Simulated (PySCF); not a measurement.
Single-point calculation of CdH (charge −1)

System: CdH, charge −1.
Method: RKS-pbe/def2-svp (PySCF 2.14.0).

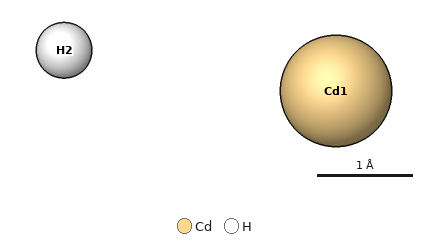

**Figure 1.** The structure (ball-and-stick view, seen at a tilt; atoms are numbered from 1 in the order of the input).

**Results in brief**

| quantity | value |
| --- | --- |
| outcome | converged |
| SCF energy | −168.273246 hartree |
| hardware | 1 CPU thread, shared host |
| wall time | 1.2 s |

**The input**
```python
from pyscf import gto, dft

mol = gto.M(
    atom='Cd 0 0 0; H 0 0 3.276',
    basis='def2-svp',
    ecp={'Cd': 'def2-svp'},
    charge=-1,
    spin=0,
    symmetry=True,
    verbose=4,
)
mf = dft.RKS(mol, xc='pbe')
mf.kernel()
mf.dip_moment()
print('orbital energies (hartree):', mf.mo_energy[..., max(0, mol.nelec[1]-3):mol.nelec[0]+3].round(4))
```

Run as:
```bash
python input.py
```

**Output**
```
PySCF version 2.14.0

[INPUT] verbose = 4
[INPUT] num. atoms = 2
[INPUT] num. electrons = 22
[INPUT] charge = -1
[INPUT] spin (= nelec alpha-beta = 2S) = 0
[INPUT] symmetry True subgroup None
[INPUT] Mole.unit = angstrom
[INPUT] Symbol           X                Y                Z      unit          X                Y                Z       unit  Magmom
[INPUT]  1 Cd     0.000000000000   0.000000000000   0.000000000000 AA    0.000000000000   0.000000000000   0.000000000000 Bohr   0.0
[INPUT]  2 H      0.000000000000   0.000000000000   3.276000000000 AA    0.000000000000   0.000000000000   6.190742784075 Bohr   0.0

nuclear repulsion = 3.2306301032967
point group symmetry = Coov
symmetry origin: [0.         0.         0.12634169]
symmetry axis x: [1. 0. 0.]
symmetry axis y: [0. 1. 0.]
symmetry axis z: [0. 0. 1.]
num. orbitals of irrep A1 = 14
num. orbitals of irrep E1x = 7
num. orbitals of irrep E1y = 7
num. orbitals of irrep E2x = 3
num. orbitals of irrep E2y = 3
num. orbitals of irrep E3x = 1
num. orbitals of irrep E3y = 1
number of shells = 14
number of NR pGTOs = 64
number of NR cGTOs = 36
basis = def2-svp
ecp = {'Cd': 'def2-svp'}

******** <class 'pyscf.dft.rks_symm.SymAdaptedRKS'> ********
method = SymAdaptedRKS
initial guess = minao
damping factor = 0
level_shift factor = 0
DIIS = <class 'pyscf.scf.diis.CDIIS'>
diis_start_cycle = 1
diis_space = 8
diis_damp = 0
SCF conv_tol = 1e-09
SCF conv_tol_grad = None
SCF max_cycles = 50
direct_scf = True
direct_scf_tol = 1e-13
XC library pyscf.dft.libxc version 7.0.0
    S. Lehtola, C. Steigemann, M. J.T. Oliveira, and M. A.L. Marques.,  SoftwareX 7, 1–5 (2018)
XC functionals = pbe
    J. P. Perdew, K. Burke, and M. Ernzerhof.,  Phys. Rev. Lett. 77, 3865 (1996)
    J. P. Perdew, K. Burke, and M. Ernzerhof.,  Phys. Rev. Lett. 78, 1396 (1997)
    J. P. Perdew, K. Burke, and M. Ernzerhof.,  Phys. Rev. Lett. 77, 3865 (1996)
    J. P. Perdew, K. Burke, and M. Ernzerhof.,  Phys. Rev. Lett. 78, 1396 (1997)
radial grids:
    Treutler-Ahlrichs [JCP 102, 346 (1995); DOI:10.1063/1.469408] (M4) radial grids

becke partition: Becke, JCP 88, 2547 (1988); DOI:10.1063/1.454033
pruning grids: <function nwchem_prune>
grids dens level: 3
symmetrized grids: True
atomic radii adjust function: <function treutler_atomic_radii_adjust>
small_rho_cutoff = 0
Freeze 0 electrons in irreps []
    22 free electrons in irreps A1 E1x E1y E2x E2y E3x E3y
Set gradient conv threshold to 3.16228e-05
Initial guess from minao.
tot grids = 32200
init E= -154.289908949584
HOMO (A1) = -0.563524337043847  LUMO (E1y) = -0.559179345332556  gap/eV = 0.11823
cycle= 1 E= -166.447393127417  delta_E= -12.2  |g|= 1.98  |ddm|= 4.94
HOMO (E2y) = 0.582280201373439  LUMO (E2y) = 0.582280201373439  gap/eV = 0.00000

WARN: E2x HOMO 0.582280201373439 > system LUMO 0.582280201373439

cycle= 2 E= -143.554977706284  delta_E= 22.9  |g|= 6.31  |ddm|=   13
HOMO (A1) = -0.0252389777741633  LUMO (E1y) = 0.13142900889418  gap/eV = 4.26315
cycle= 3 E= -168.183254574649  delta_E= -24.6  |g|= 0.379  |ddm|= 11.8
HOMO (E1y) = 0.0871806296970248  LUMO (E1y) = 0.0871806296970248  gap/eV = 0.00000

WARN: E1x HOMO 0.0871806296970248 > system LUMO 0.0871806296970248

WARN: E1y LUMO 0.0871806296970248 < system HOMO 0.0871806296970248

cycle= 4 E= -167.610456174813  delta_E= 0.573  |g|= 0.563  |ddm|= 2.21
HOMO (A1) = 0.0844256621399819  LUMO (E1y) = 0.124041472069485  gap/eV = 1.07800
cycle= 5 E= -168.251264672891  delta_E= -0.641  |g|= 0.175  |ddm|= 2.07
HOMO (A1) = 0.041705291084325  LUMO (E1y) = 0.124621606756199  gap/eV = 2.25627
cycle= 6 E= -168.262267267318  delta_E= -0.011  |g|= 0.0949  |ddm|= 0.624
HOMO (A1) = 0.0682980952868242  LUMO (E1y) = 0.117009229837903  gap/eV = 1.32550
cycle= 7 E= -168.273224099324  delta_E= -0.011  |g|= 0.00739  |ddm|= 0.314
HOMO (A1) = 0.071141027895683  LUMO (E1y) = 0.115840332589375  gap/eV = 1.21633
cycle= 8 E= -168.273082017299  delta_E= 0.000142  |g|= 0.0129  |ddm|= 0.0499
HOMO (A1) = 0.070652892106152  LUMO (E1y) = 0.116095460316743  gap/eV = 1.23656
cycle= 9 E= -168.273166454704  delta_E= -8.44e-05  |g|= 0.00878  |ddm|= 0.0114
HOMO (A1) = 0.069293101497407  LUMO (E1y) = 0.116640193559076  gap/eV = 1.28838
cycle= 10 E= -168.273245481555  delta_E= -7.9e-05  |g|= 0.000306  |ddm|= 0.0251
HOMO (A1) = 0.0692699885498964  LUMO (E1y) = 0.116664028789977  gap/eV = 1.28966
cycle= 11 E= -168.273245542486  delta_E= -6.09e-08  |g|= 1.48e-05  |ddm|= 0.000748
HOMO (A1) = 0.0692715120691818  LUMO (E1y) = 0.116664019664844  gap/eV = 1.28962
cycle= 12 E= -168.273245542665  delta_E= -1.78e-10  |g|= 5.41e-06  |ddm|= 2.46e-05
```

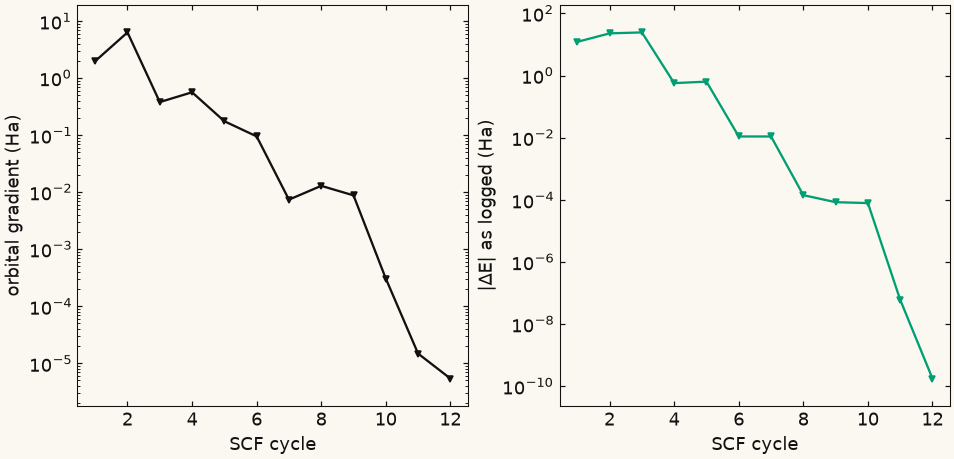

**Figure 2.** Convergence of the self-consistent field: orbital gradient and size of the energy change against the SCF cycle. The residual comes down, with one marked jump up, by a factor of about 3, at step 2.

```
HOMO (A1) = 0.0692748348808849  LUMO (E1y) = 0.116663215652414  gap/eV = 1.28950
Extra cycle  E= -168.273245542467  delta_E= 1.97e-10  |g|= 1.55e-05  |ddm|= 5.61e-05
converged SCF energy = -168.273245542467

WARN: System has nonzero charge -1; the dipole moment is origin-dependent.
Location of origin: [0. 0. 0.]

Dipole moment(X, Y, Z, Debye):  0.00000,  0.00000, -7.73619
orbital energies (hartree): [-0.2408 -0.0344  0.0693  0.1167  0.1167  0.1506]
```
